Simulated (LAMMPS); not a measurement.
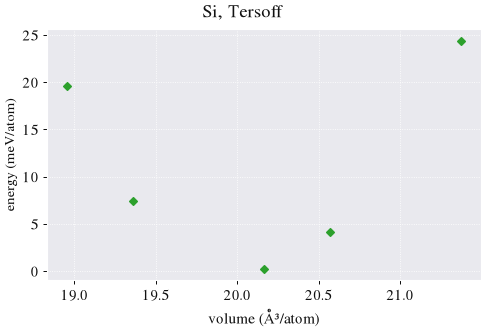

The figure shows the energy against volume for Si, space group Fd-3m (No. 227).

Cell as given: a = 3.849 Å, b = 3.849 Å, c = 3.849 Å, α = 60.00°, β = 60.00°, γ = 60.00°; 2 atoms.

How it was computed, with LAMMPS 22 Jul 2025 update 4: interatomic potential or force field; energies at scaled volumes of the given cell, shape and fractions fixed unless a setting frees them, counted from the fit's minimum, third-order Birch-Murnaghan fit.

- method: Tersoff
- potentials: SiCGe.tersoff Si(C)

The points at volume 19.76 Å³/atom and 20.97 Å³/atom are left out of the plot. What values does the calculation give there?

| volume (Å³/atom) | energy (meV/atom) |
| --- | --- |
| 19.76 | 1.16 |
| 20.97 | 12.32 |

Cost: the LAMMPS run behind this took 0.13 s of wall time on one thread of Arm Neoverse V2. Launch command: `lmp -in in.lammps -log none -nocite`. The host was shared with other jobs, which can slow a run.
